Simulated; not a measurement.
## ZnSe (F-43m): how ε∞ follows the gap

The empty bands of ZnSe (F-43m) are shifted up rigidly by Δ, and ε∞ is computed for each shift.

Cell: a, b, c = 4.008, 4.008, 4.008 Å (primitive vectors), 2 atoms.

Method: PBE, independent particles, k-mesh 8×8×8 with interpolation inside its cells, Gaussian parameter 0.1 eV.

Launch of the response step: `dft run input.yaml --threads 4 --pin off --max-ram 8192MiB --backend cpu --events-out ev --progress --plain --runs-dir out`. The series took 32 s in all, on 4 threads of Arm Neoverse V2, with other jobs on the host.

| Δ (eV) | ε∞ |
| --- | --- |
| 0.00 | 7.655 |
| 0.40 | 7.134 |
| 0.80 | 6.702 |
| 1.20 | ? |
| 1.60 | 6.020 |
| 2.00 | 5.744 |

With one effective transition at E₀ and fixed dipole strength, ε∞ − 1 = A/(E₀ + Δ), so 1/(ε∞ − 1) is linear in Δ.

Working, on the rows shown:

| x = Δ (eV) | y = 1/(ε∞ − 1) |
| --- | --- |
| 0 | 0.150263 |
| 0.4 | 0.163026 |
| 0.8 | 0.175377 |
| 1.6 | 0.199203 |
| 2 | 0.210793 |

Means: x̄ = 0.96, ȳ = 0.17973. Σ(x − x̄)(y − ȳ) = 0.08311, Σ(x − x̄)² = 2.752. Slope = 0.08311 / 2.752 = 0.0302; intercept = ȳ − slope · x̄ = 0.15074. Turned back into ε∞, the line misses the rows shown by at most 0.021.

Question: What does the fit predict for the withheld row, and how well does it do?

Answer: At x = 1.2 the line gives y = 0.18698, that is 6.348. The run gave 6.336, so the interpolation is off by 0.012, 0.6 % of the range in the table.

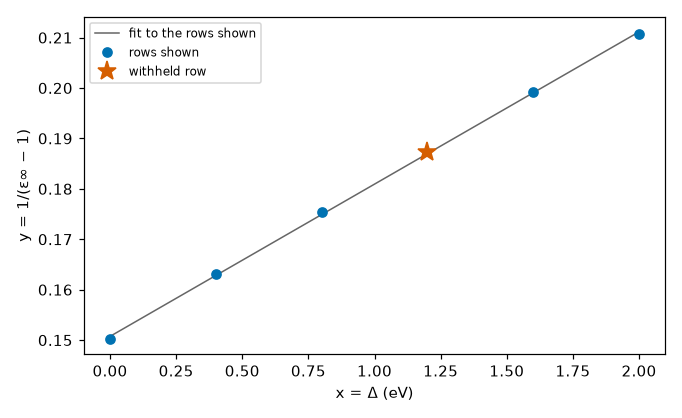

Refitted with all rows, the slope is 0.03023 and the intercept 0.15078. These give E₀ = intercept/slope = 5.0 eV, far above the least direct gap of 1.29 eV: most of the screening comes from transitions well over the edge. Over the first step ε∞ falls by 17 % per eV. Excitons are left out and so are local fields; PBE gaps are as a rule too small. Spin-orbit coupling is left out.
